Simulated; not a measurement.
# LuVO4 (I4_1/amd): the host for defect calculations

Before any defect goes in: LuVO4 (I4_1/amd) at rest, and how it screens a charge.

Main program and level: unnamed code; plane-wave PAW DFT, r2SCAN; relaxation of the host's cell and atoms; PAW set soft_1, in the first sound run; inputs show where later runs differ.

### 1. The starting structure

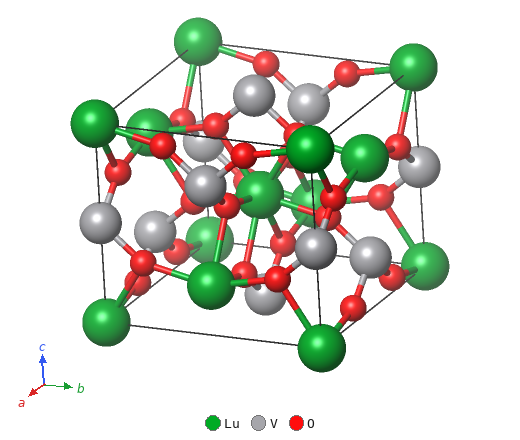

Start, viewed slightly off an axis; lutetium green, vanadium grey, oxygen red. This picture shows the conventional cell, with its axes. Some periodic images of atoms are drawn too.

### 2. Host cell relaxation

Lattice and positions are set free, within the symmetry that the program keeps.

File cell/input.yaml:

```yaml
crystal:
  lattice:
    - [-3.4871943, 3.4871943, 3.1042865]
    - [3.4871943, -3.4871943, 3.1042865]
    - [3.4871943, 3.4871943, -3.1042865]
  atoms:
    - { symbol: Lu, position: [0.75, 0.25, 0.5] }
    - { symbol: Lu, position: [0.0, 0.0, 0.0] }
    - { symbol: V, position: [0.5, 0.5, 0.0] }
    - { symbol: V, position: [0.25, 0.75, 0.5] }
    - { symbol: O, position: [0.0725755, 0.76080109, 0.68822559] }
    - { symbol: O, position: [0.13434991, 0.3225755, 0.81177441] }
    - { symbol: O, position: [0.51080109, 0.3225755, 0.18822559] }
    - { symbol: O, position: [0.0725755, 0.38434991, 0.31177441] }
    - { symbol: O, position: [0.61565009, 0.9274245, 0.68822559] }
    - { symbol: O, position: [0.6774245, 0.48919891, 0.81177441] }
    - { symbol: O, position: [0.6774245, 0.86565009, 0.18822559] }
    - { symbol: O, position: [0.23919891, 0.9274245, 0.31177441] }
basis:
  ecutwfc: 500
  xc_grid: 2
hamiltonian:
  xc: r2scan
  pseudopotentials: { kind: paw, paw: { folder: soft_1 } }
kpoints:
  mp_grid: { grid: [6, 6, 6] }
scf:
  occupations: { method: fixed }
  max_iter: 100
relax:
  f_tol: 0.005
  max_steps: 60
  cell: {}
output:
  forces: true
  stress: true
checkpoint:
  write: "../cell.run"
  compress: false
  write_wavefunctions: false
  write_every: 100000
```

Command:

```console
dft run input.yaml --threads 8 --pin off --max-ram 15073MiB --backend cpu --events-out ev --progress --plain --runs-dir out
```

Numbers of over 12 decimals in the logs are rounded to 6 here.

Output:

```text
[... repeated set-up lines and file paths are left out, and long positions are rounded to six places ...]
Engine: dft, aarch64-unknown-linux-gnu
Pseudopotentials: kind: paw
Pseudopotential: Lu, paw, valence charge 25, recommended cutoff 500 eV (meta_gga), soft_1/Lu.paw
Pseudopotential: V, paw, valence charge 13, recommended cutoff 500 eV (meta_gga), soft_1/V.paw
Pseudopotential: O, paw, valence charge 6, recommended cutoff 500 eV (meta_gga), soft_1/O.paw
Functional definition: r2SCAN
  parameter k0 = 0.174
  parameter k1 = 0.065
  parameter a1 = 4.9479
  exchange = r2scan_x(k0 = k0, k1 = k1, a1 = a1)
  correlation = r2scan_c
Crystal: 12 atoms, lattice volume = 150.999 Å³
Basis set: ecut = 500 eV, 3843 PW (Γ), exchange–correlation on 90×90×90 points (8 copies of the dense FFT grid, shifted against one another)
Bands: 75, of which v1, the nominal top of the filled ones, is band 62 counted from 1 (61 counted from 0)
Symmetry: 16 space group operations
Space group: I41/amd (ITA 141), of the structure as read, at distance tolerance 5.3e-5 Å
k-points: 30 of 216
Non-local potential: Lu, projectors of the file, l = 0: 3, l = 1: 2, l = 2: 2, l = 3: 3
Non-local potential: V, projectors of the file, l = 0: 3, l = 1: 2, l = 2: 3, l = 3: 1
Non-local potential: O, projectors of the file, l = 0: 2, l = 1: 2, l = 2: 1
PAW form: soft (Blöchl's): semilocal exchange-correlation on the pseudo side does not see the compensation charge
PAW frozen core: Lu, regenerated for the run's functional (the file was generated under x = pbe(κ = 0.804, μ = 0.219515), c = pbe(β = 0.066725))
PAW frozen core: V, regenerated for the run's functional (the file was generated under x = pbe(κ = 0.804, μ = 0.219515), c = pbe(β = 0.066725))
PAW frozen core: O, regenerated for the run's functional (the file was generated under x = pbe(κ = 0.804, μ = 0.219515), c = pbe(β = 0.066725))
PAW one-centre angular grid: Lu, 974 points (default); XC on 160 Gauss nodes
PAW one-centre angular grid: V, 590 points (default); XC on 160 Gauss nodes
PAW one-centre angular grid: O, 302 points (default); XC on 160 Gauss nodes
Initial density: superposition of atomic densities (chi_scale 0.1, normalization cell, long waves kept (reshape's long-wave potential 0.02 eV rms))
Initial wavefunctions: pseudopotential atomic-orbital guess
Functional: x = r2scan, c = r2scan; τ floored in thin density (d = 2e-4 eV/Å³)
SCF iter   1: F=—  HF=-39894.868180 eV  |F-HF|=—  |Δ(HF+E_count)|=         —  Δρ=1.03e-1  dr2=2.04e1  dr2_τ=1.34e0  ethr=3.10e-3  ⟨swp⟩=4.9  Hψ=6941  notcnv=0  defer=295
preconditioner: auto → Resta (q_TF=auto, 2.640 Å⁻¹)  ε∞=5.2  [insulator: Δε(μ)=3.533 eV  Ē_g=15.114 eV  n_scr=46 (ndim 8)  ℏωp=30.8 eV  f_vac=0.001  ε∞_Penn≈5.2]
SCF iter   2: F=—  HF=-39891.088266 eV  |F-HF|=—  |Δ(HF+E_count)|=    3.78e0  Δρ=6.25e-2  dr2=6.37e0  dr2_τ=5.52e-1  ethr=3.10e-3  ⟨swp⟩=4.1  Hψ=5371  notcnv=0  defer=274
SCF iter   3: F=—  HF=-39890.077281 eV  |F-HF|=—  |Δ(HF+E_count)|=    1.01e0  Δρ=4.06e-2  dr2=3.59e0  dr2_τ=1.18e-1  ethr=3.10e-3  ⟨swp⟩=2.9  Hψ=3830  notcnv=0  defer=286
SCF iter   4: F=—  HF=-39889.497805 eV  |F-HF|=—  |Δ(HF+E_count)|=   5.79e-1  Δρ=1.38e-2  dr2=3.51e-1  dr2_τ=3.10e-2  ethr=2.89e-3  ⟨swp⟩=2.2  Hψ=3939  notcnv=0  defer=266
SCF iter   5: F=—  HF=-39889.468879 eV  |F-HF|=—  |Δ(HF+E_count)|=   2.89e-2  Δρ=1.00e-2  dr2=1.20e-1  dr2_τ=6.89e-3  ethr=2.83e-4  ⟨swp⟩=3.1  Hψ=4472  notcnv=0  defer=319
SCF iter   6: F=—  HF=-39889.518066 eV  |F-HF|=—  |Δ(HF+E_count)|=   4.92e-2  Δρ=3.66e-3  dr2=2.24e-2  dr2_τ=2.92e-3  ethr=9.69e-5  ⟨swp⟩=2.0  Hψ=4010  notcnv=0  defer=303
SCF iter   7: F=—  HF=-39889.510133 eV  |F-HF|=—  |Δ(HF+E_count)|=   7.93e-3  Δρ=1.03e-3  dr2=1.80e-3  dr2_τ=7.06e-5  ethr=1.81e-5  ⟨swp⟩=2.9  Hψ=3898  notcnv=0  defer=329
SCF iter   8: F=—  HF=-39889.511430 eV  |F-HF|=—  |Δ(HF+E_count)|=   1.30e-3  Δρ=3.57e-4  dr2=2.23e-4  dr2_τ=2.62e-5  ethr=1.45e-6  ⟨swp⟩=2.0  Hψ=3867  notcnv=0  defer=330
SCF iter   9: F=—  HF=-39889.511478 eV  |F-HF|=—  |Δ(HF+E_count)|=   4.84e-5  Δρ=1.32e-4  dr2=2.76e-5  dr2_τ=5.79e-7  ethr=1.80e-7  ⟨swp⟩=2.1  Hψ=3820  notcnv=0  defer=270
SCF iter  10: F=—  HF=-39889.511658 eV  |F-HF|=—  |Δ(HF+E_count)|=   1.80e-4  Δρ=1.56e-5  dr2=3.82e-7  dr2_τ=2.25e-8  ethr=2.23e-8  ⟨swp⟩=2.0  Hψ=3369  notcnv=0  defer=262
SCF iter  11: F=-39889.511658 eV  HF=-39889.511658 eV  |F-HF|=1.06e-7  |Δ(HF+E_count)|=   1.96e-7  Δρ=6.97e-6  dr2=9.04e-8  dr2_τ=3.70e-9  ethr=8.06e-11  ⟨swp⟩=5.5  Hψ=10020  notcnv=0
SCF 1 converged in 11 iterations: F = -39889.511658 eV  dr2 = 9.04e-8
  greatest PAW one-centre occupation: 1.000 electrons in one spin orbital (limit 2), on the V atom at site 3 (counted from 0), in its partial waves of l = 0
relax step   1: F+E_penalty+E_count = -39889.51165819 eV  Δ(F+E_penalty+E_count) = +0.000e0 eV  max|allowed force component| = 4.375e-1 eV/Å  Δτ_max = 0.0000 Å  P = +0.511 GPa  Ω = 150.999 Å³  (11 SCF iters, dr2 threshold 1.00e-7 eV, accepted)
[... the SCF cycles and remarks between the steps are left out from here to the last step ...]
relax step   2: F+E_penalty+E_count = -39889.54465692 eV  Δ(F+E_penalty+E_count) = -3.300e-2 eV  max|allowed force component| = 3.087e-2 eV/Å  Δτ_max = 0.0174 Å  P = -1.166 GPa  Ω = 153.927 Å³  energy of the carried Pulay correction = -2.532e-3 eV  (9 SCF iters, dr2 threshold 1.20e-6 eV, accepted)
relax step   3: F+E_penalty+E_count = -39889.55143806 eV  Δ(F+E_penalty+E_count) = -6.781e-3 eV  max|allowed force component| = 2.451e-2 eV/Å  Δτ_max = 0.0018 Å  P = -0.231 GPa  Ω = 153.072 Å³  energy of the carried Pulay correction = -1.798e-3 eV  (7 SCF iters, dr2 threshold 1.20e-6 eV, accepted)
relax step   4: F+E_penalty+E_count = -39889.55178268 eV  Δ(F+E_penalty+E_count) = -3.446e-4 eV  max|allowed force component| = 2.297e-3 eV/Å  Δτ_max = 0.0003 Å  P = +0.007 GPa  Ω = 152.921 Å³  energy of the carried Pulay correction = -1.668e-3 eV  (6 SCF iters, dr2 threshold 3.96e-7 eV, accepted)
Initial wavefunctions: pseudopotential atomic-orbital guess (no wavefunctions were taken with the density)
iter 1 solved again at ethr=2.79e-8 eV; its pass at ethr=3.10e-3 eV (dr2=3.46e-5 eV) is discarded
SCF iter   1: F=—  HF=-39889.553427 eV  |F-HF|=—  |Δ(HF+E_count)|=         —  Δρ=7.91e-5  dr2=5.45e-7  dr2_τ=1.59e-6  ethr=2.79e-8  ⟨swp⟩=4.5  Hψ=15608  notcnv=0  defer=319
SCF iter   2: F=—  HF=-39889.553383 eV  |F-HF|=—  |Δ(HF+E_count)|=   4.43e-5  Δρ=4.16e-5  dr2=2.73e-7  dr2_τ=1.04e-6  ethr=4.40e-10  ⟨swp⟩=2.0  Hψ=3631  notcnv=0  defer=273
SCF iter   3: F=—  HF=-39889.553386 eV  |F-HF|=—  |Δ(HF+E_count)|=   3.33e-6  Δρ=1.59e-5  dr2=1.52e-7  dr2_τ=1.18e-7  ethr=2.20e-10  ⟨swp⟩=2.3  Hψ=3618  notcnv=0  defer=273
SCF iter   4: F=—  HF=-39889.553387 eV  |F-HF|=—  |Δ(HF+E_count)|=   3.69e-7  Δρ=2.30e-6  dr2=6.14e-9  dr2_τ=1.55e-9  ethr=1.22e-10  ⟨swp⟩=2.0  Hψ=3201  notcnv=0  defer=273
SCF iter   5: F=—  HF=-39889.553387 eV  |F-HF|=—  |Δ(HF+E_count)|=   1.83e-9  Δρ=1.16e-6  dr2=2.50e-9  dr2_τ=3.81e-10  ethr=4.95e-12  ⟨swp⟩=2.0  Hψ=3675  notcnv=0  defer=273
SCF iter   6: F=—  HF=-39889.553387 eV  |F-HF|=—  |Δ(HF+E_count)|=   1.08e-9  Δρ=6.68e-7  dr2=6.05e-10  dr2_τ=1.79e-10  ethr=2.02e-12  ⟨swp⟩=2.0  Hψ=3747  notcnv=0  defer=273
SCF iter   7: F=-39889.553387 eV  HF=-39889.553387 eV  |F-HF|=2.91e-11  |Δ(HF+E_count)|=  4.22e-10  Δρ=1.87e-7  dr2=8.39e-11  dr2_τ=8.87e-12  ethr=1.00e-12  ⟨swp⟩=5.0  Hψ=10926  notcnv=0
SCF 5 converged in 7 iterations: F = -39889.553387 eV  dr2 = 8.39e-11
relax step   5: F+E_penalty+E_count = -39889.55338671 eV  Δ(F+E_penalty+E_count) = -1.604e-3 eV  max|allowed force component| = 2.365e-3 eV/Å  Δτ_max = 0.0000 Å  P = +0.004 GPa  Ω = 152.921 Å³  stress off target by 8.17e-3 GPa  SCF on the basis re-selected at this cell (its energy is not comparable with the rows above)  (7 SCF iters)
basis re-selected at this cell: Δ(F+E_penalty+E_count) = -1.604e-3 eV, ΔP = -0.003 GPa vs the last step (what re-selecting the basis moved, of the pressure what is left beyond the Pulay correction that the steps carried, after the strain that the cell walked [...]
SCF converged after 7 iterations
Free energy (F): -39889.553387 eV
Harris-Foulkes:  -39889.553387 eV  (|F-HF|=2.91e-11)
Internal energy: -39889.553387 eV  (E = F + TS)
E sigma→0 (E₀):  -39889.553387 eV
Fermi energy:    7.494041 eV
--- Per-component energies (eV) ---
  E_band       = -736.359567
  E_kinetic    = 2785.358644
  E_local      = -20424.054865  (includes V_loc(G=0)·N_el)
  E_nonlocal   = 1915.702034
  E_hartree    = 8406.053747
  E_xc         = -1204.696888
  E_vxc        = -1719.583214  (∫ρ·V_xc dr)
  E_paw        = -18435.316304  (= ΣΔE_a)
  E_vpaw       = -214.308844  (= ΣTr[D̂ρ^β])
  E_aug_tail   = 0.003592  (compensation charges beyond the density's cutoff)
  E_vtau       = 108.416254  (kinetic-family band-sum trace: ∫τ·v_τ [+ j·A + Jᵃ·Aᵃ] dr)
  E_ewald      = -12933.162467
  E_core_change = 0.559120  (= ΣΔE_core)
  E_smearing   = -0.000000  (= −TS)
  E_closure    = -0.000000  (closes the sum)
  Σ components = -39889.553387   (vs F -39889.553387, Δ=0.00e0)
--- Forces (eV/Å), atoms counted from 1 ---
  atom   1  Lu     0.00000000     0.00000000     0.00000000
  atom   2  Lu     0.00000000    -0.00000000     0.00000000
  atom   3  V      0.00000000    -0.00000000     0.00000000
  atom   4  V      0.00000000     0.00000000     0.00000000
  atom   5  O     -0.00236468    -0.00000000    -0.00158291
  atom   6  O      0.00000000     0.00236468    -0.00158291
  atom   7  O      0.00000000    -0.00236468    -0.00158291
  atom   8  O      0.00236468     0.00000000    -0.00158291
  atom   9  O     -0.00000000    -0.00236468     0.00158291
  atom  10  O      0.00236468     0.00000000     0.00158291
  atom  11  O     -0.00236468    -0.00000000     0.00158291
  atom  12  O     -0.00000000     0.00236468     0.00158291
  max |Σ_I F_I| component: 9.97e-18 eV/Å
--- Stress (GPa, compression-positive) ---
        0.008171       0.000000       0.000000
        0.000000       0.008171       0.000000
       -0.000000       0.000000      -0.003964
  P = ⅓ Tr σ = 0.0041 GPa (0.041 kbar)
--- Relaxed structure (4 steps of the walk, 4 accepted, 1 SCFs on fresh bases) ---
  F+E_penalty+E_count = -39889.55338671 eV   max|allowed force component| = 2.365e-3 eV/Å   (the final SCF, on the basis selected at the relaxed cell)
  cell:  # Å, volume = 152.9213 Å³
    - [-3.507573, 3.507573, 3.107381]
    - [3.507573, -3.507573, 3.107381]
    - [3.507573, 3.507573, -3.107381]
  atoms:
    - { symbol: Lu, position: [0.750000, 0.25, 0.500000] }
    - { symbol: Lu, position: [0, 1.0691655521284738e-19, 0] }
    - { symbol: V, position: [0.500000, 0.500000, 0] }
    - { symbol: V, position: [0.25, 0.750000, 0.500000] }
    - { symbol: O, position: [0.074667, 0.761545, 0.686878] }
    - { symbol: O, position: [0.137790, 0.324667, 0.813122] }
    - { symbol: O, position: [0.511545, 0.324667, 0.186878] }
    - { symbol: O, position: [0.074667, 0.387790, 0.313122] }
    - { symbol: O, position: [0.612210, 0.925333, 0.686878] }
    - { symbol: O, position: [0.675333, 0.488455, 0.813122] }
    - { symbol: O, position: [0.675333, 0.862210, 0.186878] }
    - { symbol: O, position: [0.238455, 0.925333, 0.313122] }
```

It took 31 s on 8 threads of Arm Neoverse V1, shared host; peak memory 1.2 GiB; 3.8 min of CPU time.

Relaxation path:

| step | energy less that of the first step (eV) | largest force component (eV/Å) | pressure (GPa) | volume (Å³) |
| --- | --- | --- | --- | --- |
| 1 | 0.0000 | 0.4375 | 0.51 | 151.00 |
| 2 | -0.0330 | 0.0309 | -1.17 | 153.93 |
| 3 | -0.0398 | 0.0245 | -0.23 | 153.07 |
| 4 | -0.0401 | 0.0023 | 0.01 | 152.92 |
| 5* | -0.0417 | 0.0024 | 0.00 | 152.92 |

Relaxation steps marked * repeat the geometry before them on a plane-wave basis chosen anew for their cell, so energy and pressure can jump there.

The run keeps the 16 symmetry operations that it works with, so distortions that break them were not tested.

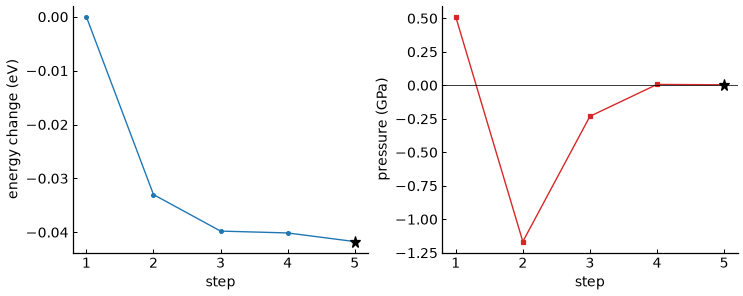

Energy and pressure along the relaxation. Stars mark steps on a basis chosen anew.

| conventional cell, symmetrised | before | after | change |
| --- | --- | --- | --- |
| a (Å) | 6.974 | 7.015 | +0.6 % |
| b (Å) | 6.974 | 7.015 | +0.6 % |
| c (Å) | 6.209 | 6.215 | +0.1 % |
| volume (Å³/atom) | 12.58 | 12.74 | +1.3 % |

The atoms that moved most (Å, as changes of fractional coordinates times the final cell):

| atom | dx | dy | dz | length |
| --- | --- | --- | --- | --- |
| O9 | 0.000 | -0.009 | -0.013 | 0.016 |
| O5 | -0.009 | 0.000 | 0.013 | 0.016 |
| O10 | 0.009 | 0.000 | -0.013 | 0.016 |
| O6 | 0.000 | 0.009 | 0.013 | 0.016 |
| O12 | 0.000 | 0.009 | -0.013 | 0.016 |
| O8 | 0.009 | 0.000 | 0.013 | 0.016 |
| O11 | -0.009 | 0.000 | -0.013 | 0.016 |
| O7 | 0.000 | -0.009 | 0.013 | 0.016 |

This step gave:

```
pressure : 0.004126 GPa
```

The relaxation ends with a largest force component of 0.0024 eV/Å and a pressure of 0.00 GPa.

[end of part 1 of 3]

[Logs are printed without paths, hosts, clocks, repeated set-up lines and the standing remarks that a program may print on its own settings, such as how far it seeks lower states.]

[Hosts, paths, dates, database ids (printed as entryN), source tags and the programs' standing remarks are cut or masked in the printed files.]

[Runs of the host that timed out are not shown.]

[For some hosts the program warned that the k-mesh of the response run may be too coarse for force constants and the static dielectric constant; such warnings are not always shown.]
